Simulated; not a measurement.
**Single-point calculation, with input and output: Al**

System: Al (1 atom in the cell).
Method: DFT PBE, scalar-relativistic, plane waves, PAW, no spin polarisation.

The structure derives from an entry of the Crystallography Open Database. It belongs to a series of runs on one base structure; here: band edges of the strained film's bulk.

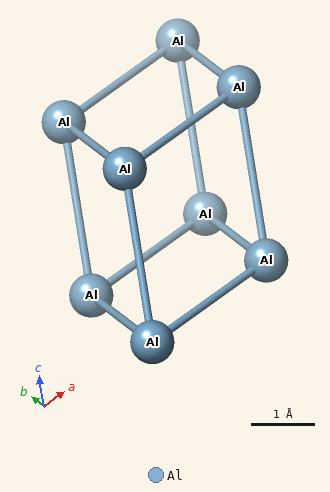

**Figure 1.** The input geometry (ball-and-stick view of the reduced cell, seen slightly off an axis). An atom can appear more than once, as a periodic image.

### Results in brief

- outcome: converged
- space group (tolerance 0.01 Å): C2/m (12)
- electrons treated: 3
- free energy: −537.4879 eV
- Fermi energy: 7.411 eV
- gap on the k-point mesh: none (metallic)
- pressure: −3.43 GPa
- largest force (length of the vector): under 0.001 eV/Å
- hardware: 1 thread of Intel Xeon @ 2.50GHz (Skylake/Cascade Lake), 192 GiB of memory available, shared host
- wall time: 7.8 s
- peak memory: 0.41 GiB

### Input
```yaml
crystal:
  lattice:
    - [2.9860953811, -1.74244e-05, -0.013425397]
    - [-1.4930627806, 2.5860605948, 0.0]
    - [1.4830955507, 0.8562656154, 2.2506672194]
  atoms:
    - { symbol: Al, position: [0.0, 0.0, 0.0] }
basis:
  ecutwfc: 420
kpoints:
  mp_grid: { grid: [12, 12, 15] }
hamiltonian:
  xc: pbe
scf:
  occupations: { method: gaussian, width: 0.1 }
output:
  forces: true
  stress: true
  eigenvalues: true
  write_density: true
  write_potential: true
  elf: true
  volumetric_format: npy
```

Run as:
```bash
dft run input.yaml --threads 1 --pin off --max-ram 2560MiB --backend cpu --events-out ev --progress --plain --runs-dir out
```

### Log
```
Engine: dft, x86_64-unknown-linux-gnu
Pseudopotentials: kind: paw
Pseudopotential: Al, paw, valence charge 3, recommended cutoff 420 eV (normal), Al.paw
Functional definition: PBE
  parameter kappa = 0.804
  parameter beta = 0.06672455060314922
  exchange = pbe_x(kappa = kappa, mu = beta*pi^2/3)
  correlation = pbe_c(beta = beta)
Crystal: 1 atoms, lattice volume = 17.449 Å³
Basis set: ecut = 420 eV, 337 PW (Γ), exchange–correlation on 40×40×40 points (8 copies of the dense FFT grid, shifted against one another)
Bands: 6, of which v1, the nominal top of the filled ones, is band 2 counted from 1 (1 counted from 0)
Symmetry: 4 space group operations
Space group: C2/m (ITA 12), of the structure as read, at distance tolerance 2.6e-5 Å
k-points: 589 of 2160
Non-local potential: Al, projectors of the file, l = 0: 2, l = 1: 2, l = 2: 1
PAW form: soft (Blöchl's): semilocal exchange-correlation on the pseudo side does not see the compensation charge
PAW one-centre angular grid: Al, 110 points (default); XC on 64 Gauss nodes
Initial density: superposition of atomic densities (neutral atoms: chi_scale 0, normalization atom), corrected by the library's trained network
Initial wavefunctions: pseudopotential atomic-orbital guess
Functional: x = pbe(κ = 0.804, μ = 0.2195149727645171), c = pbe(β = 0.06672455060314922)
SCF iter   1: F=—  HF=-537.487870 eV  |F-HF|=—  |Δ(HF+E_count)|=         —  Δρ=8.81e-4  dr2=1.33e-4  ethr=1.77e-3  ⟨swp⟩=4.6  Hψ=30407  notcnv=0
preconditioner: auto → none  [metal: Δε(μ)=0.017 eV  Ē_g=12.729 eV  σ=0.100 eV  W_gap=0.10  n_scr=0 (ndim 8)  ℏωp=15.4 eV  f_vac=0.000  D(μ)=0.39/eV (n_scr^D=0)]
SCF iter   2: F=—  HF=-537.487873 eV  |F-HF|=—  |Δ(HF+E_count)|=   2.42e-6  Δρ=3.97e-4  dr2=2.53e-5  ethr=4.43e-6  ⟨swp⟩=1.5  Hψ=8628  notcnv=0
SCF iter   3: F=—  HF=-537.487894 eV  |F-HF|=—  |Δ(HF+E_count)|=   2.17e-5  Δρ=1.92e-5  dr2=3.92e-8  ethr=8.45e-7  ⟨swp⟩=1.0  Hψ=3265  notcnv=0
iter 4 did not close the SCF: its close was put off for the readings that it lacked (scf_convergence_deferred on its scf_iter line)
SCF iter   4: F=-537.487894 eV  HF=-537.487894 eV  |F-HF|=1.21e-9  |Δ(HF+E_count)|=   4.08e-8  Δρ=2.56e-6  dr2=4.81e-10  ethr=1.31e-9  ⟨swp⟩=2.1  Hψ=4096  notcnv=0
iter 5 did not close the SCF: its close was put off for the readings that it lacked (scf_convergence_deferred on its scf_iter line)
SCF iter   5: F=-537.487894 eV  HF=-537.487894 eV  |F-HF|=2.27e-13  |Δ(HF+E_count)|=   1.24e-9  Δρ=1.71e-7  dr2=4.98e-12  ethr=1.60e-11  ⟨swp⟩=2.0  Hψ=4098  notcnv=0
SCF iter   6: F=-537.487894 eV  HF=-537.487894 eV  |F-HF|=1.14e-13  |Δ(HF+E_count)|=  2.27e-13  Δρ=2.25e-8  dr2=8.62e-14  ethr=1.00e-12  ⟨swp⟩=4.0  Hψ=13165  notcnv=0
SCF 1 converged in 6 iterations: F = -537.487894 eV  dr2 = 8.62e-14
  greatest PAW one-centre occupation: 0.448 electrons in one spin orbital (limit 2), on the Al atom at site 0 (counted from 0), in its partial waves of l = 0
SCF converged after 6 iterations
Free energy (F): -537.487894 eV
Harris-Foulkes:  -537.487894 eV  (|F-HF|=1.14e-13)
Internal energy: -537.485956 eV  (E = F + TS)
E sigma→0 (E₀):  -537.486925 eV
Entropy (-TS):   -0.001938 eV (-1.938 meV/atom)
Fermi energy:    7.411393 eV
--- Per-component energies (eV) ---
  E_band       = 9.282587
  E_kinetic    = 21.971882
  E_local      = 8.914374  (includes V_loc(G=0)·N_el)
  E_nonlocal   = 10.257886
  E_hartree    = 0.114722
  E_xc         = -39.381201
  E_vxc        = -28.496852  (∫ρ·V_xc dr)
  E_paw        = -467.258490  (= ΣΔE_a)
  E_vpaw       = -3.594146  (= ΣTr[D̂ρ^β])
  E_aug_tail   = -0.000002  (compensation charges beyond the density's cutoff)
  E_ewald      = -72.105127
  E_smearing   = -0.001938  (= −TS)
  E_closure    = 0.000000  (closes the sum)
  Σ components = -537.487894   (vs F -537.487894, Δ=0.00e0)
--- Forces (eV/Å), atoms counted from 1 ---
  atom   1  Al     0.00000000     0.00000000     0.00000000
  max |Σ_I F_I| component: 0.00e0 eV/Å
--- Stress (GPa, compression-positive) ---
       -5.058073       0.148672       0.071437
        0.148672      -5.229745       0.041244
        0.071437       0.041244       0.001492
  P = ⅓ Tr σ = -3.4288 GPa (-34.288 kbar)
--- Band table (eV; the first three rows and the last of 589) ---
  k-point 0: bands = ["-3.3768", "18.7925", "18.8778", "19.9021", "20.0770", "21.0275"]
  k-point 1: bands = ["-3.2480", "18.2352", "18.3199", "19.4641", "20.6747", "20.8373"]
  k-point 2: bands = ["-2.8623", "16.8189", "17.5407", "17.6123", "20.8506", "21.9821"]
  k-point 588: bands = ["2.5826", "3.2197", "17.3164", "18.3896", "19.0054", "19.1592"]
```

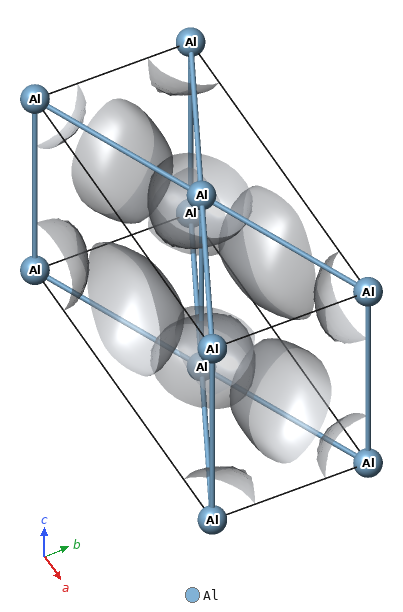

**Figure 2.** Isosurface of the ELF at 0.45 (grey), seen at an oblique angle. Only the valence region is drawn (cores and ρ < 0.01 e/Å³ removed). Sticks mark near contacts. The outline is the cell set on symmetry axes. Along the contacts the grid gives the following. In a PAW calculation such maps are meaningful between the atoms, not at the nuclei.

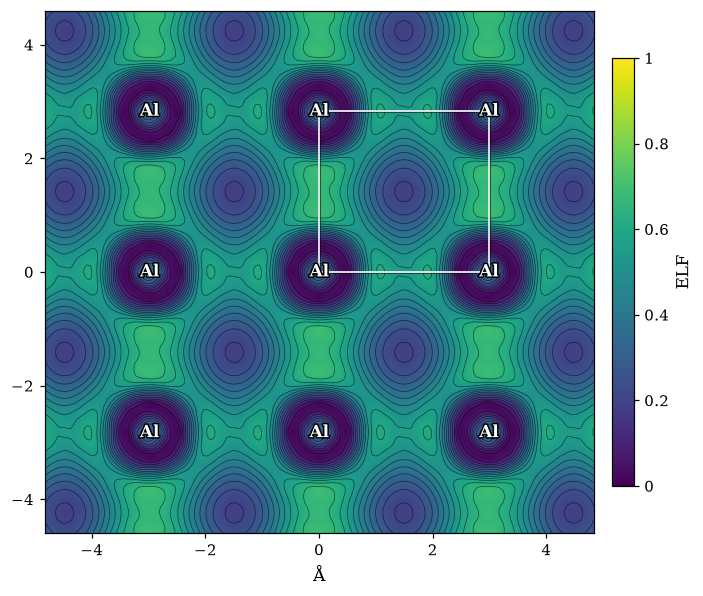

**Figure 3.** ELF on the (100) plane of the conventional cell. Atoms in the plane: Al. Al–Al (2.83 Å): the ELF is about 0.65 at the midpoint (nearly free electrons, as in a simple metal).
